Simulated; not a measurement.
Single-point calculation of Zn$_{3}$Se$_{3}$ (charge +1)

The run: single-point calculation of Zn$_{3}$Se$_{3}$, charge +1, multiplicity 2. Method and program: UHF/STO-3G.

The geometry comes from this level: PBE-D4/def2-SVP.

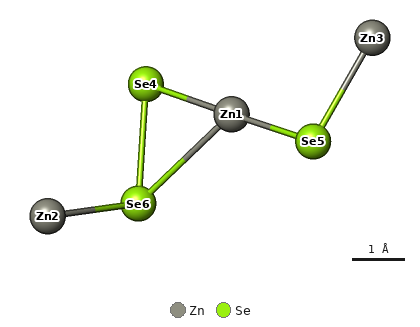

*The structure (ball-and-stick view, seen at a tilt; atoms are numbered from 1 in the order of the input). Sticks mark near contacts.*

Bond lengths as drawn: Se–Se 2.38 Å and Se–Zn 2.30 to 2.72 Å.

**Input**
```yaml
crystal:
  periodic: [false, false, false]
  atoms:
    - {symbol: Zn, position_ang: [0.378987, 0.070121, 0.476615]}
    - {symbol: Zn, position_ang: [-1.687080, 0.287451, -3.112327]}
    - {symbol: Zn, position_ang: [0.106058, -0.212479, 3.904991]}
    - {symbol: Se, position_ang: [1.357174, 1.529045, -1.061099]}
    - {symbol: Se, position_ang: [-0.665482, -1.300633, 1.998932]}
    - {symbol: Se, position_ang: [0.510343, -0.373496, -2.207113]}
basis:
  gaussian: {orbitals: STO-3G}
total_charge: 1
magnetization: {spin_polarized: true, initial_magnetization: 1}
hamiltonian: {xc: hf}
scf: {omitted_lower_state_checks: [starts]}
output: {orbitals: {seedname: orbitals}}
```

Machine: 4 threads of Arm Neoverse N1, 23 GiB of memory available, shared host.

Run as:
```bash
dft run in.yaml --threads 4 --pin off --events-out ev --progress --plain --max-ram 4787MiB
```

**The program's output**
```
Functional definition: HF
  name "HF"
  cite "Fock, Z. Phys. 61, 126 (1930) doi:10.1007/BF01340294"
  parent pbe
  exchange = exact_x
  correlation = 0
these checks for a lower state are left out or cut short: starts
1021 factors; integrals over basis functions are off by at most 3.6e-4 eV
mean field evaluation 1: about -335643.0928 eV, gradient 2.8e2 eV
mean field evaluation 2: about -335643.3609 eV, gradient 2.8e2 eV
mean field evaluation 4: about -336880.8137 eV, gradient 9.7e1 eV
mean field evaluation 8: about -337123.5600 eV, gradient 6.6e1 eV
mean field evaluation 16: about -337226.5330 eV, gradient 3.3e0 eV
mean field evaluation 32: about -337232.5077 eV, gradient 3.5e-2 eV
mean field -337232.50778603 eV, -12393.0660767330 hartree, gradient 3.9e-6 eV, S^2 4.345140; 0 other end points of the search recorded, 0 dependent functions left out
reference -337232.50778603 eV, -12393.0660767330 hartree; 96, 95 occupied and 12, 13 virtual orbitals, 1021 factors
Total energy: -337232.50778603 eV, -12393.0660767330 hartree
Checks for a lower state left out: starts
```

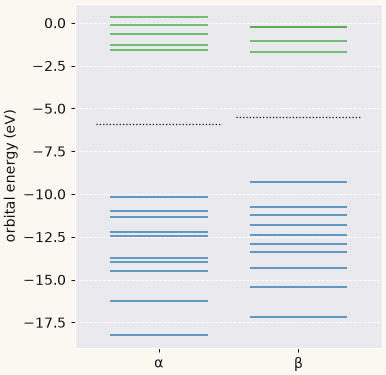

*Orbital energies near the frontier for α and β spins; the dotted line parts filled from empty levels, and levels within 0.02 eV of each other stand side by side.*

α: highest filled −10.16 eV, lowest empty −1.59 eV, 8.57 eV apart; β: highest filled −9.29 eV, lowest empty −1.70 eV, 7.59 eV apart.

**Key numbers**

```csv
quantity,value
outcome,converged
total energy,−337232.5078 eV
⟨S²⟩,4.345
SCF solution under orbital rotations,stable
HOMO (either spin),−9.29 eV
LUMO (either spin),−1.70 eV
wall time,99 s (CPU time 6.5 min)
peak memory,1.3 GiB
```

⟨S²⟩ is 4.35 against 0.75 for a pure state: the solution is spin-contaminated.
